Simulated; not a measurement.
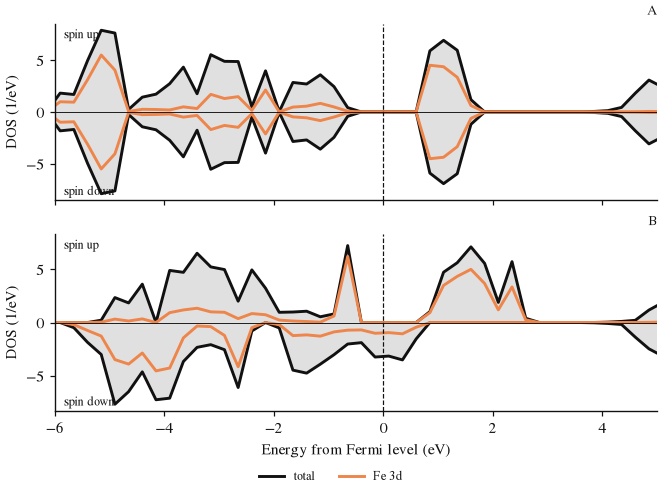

Spin-resolved densities of states of KFeS$_{2}$, space group C2/c, 8 atoms in the cell, in two magnetic states on the same cell (spin down negative; each from its own Fermi level). DFT with r2SCAN, PAW plane waves, spin-polarised, 3×3×4 k mesh, 500 eV cutoff, Fermi-Dirac smearing of 0.1 eV.

**Which panel is which state: antiferromagnetic and ferromagnetic?**

A is antiferromagnetic (net moment 0.0 μB, local moments 7.3 μB in all, gap 1.23 eV); B is ferromagnetic (net moment 6.0 μB, local moments 6.4 μB in all, half-metal). Unequal spin channels mark a net moment; equal ones mean that moments cancel or are absent.

**Which of these states is lowest in energy?**

The antiferromagnetic one; the ferromagnetic state lies 135 meV an atom higher. Other orders weren't compared here.

Run times: of two timed runs behind this (inputs of 8 atoms), the shorter took 93 s of wall time and the longer 2.4 min, on one thread (processor not recorded). The program was a development build.
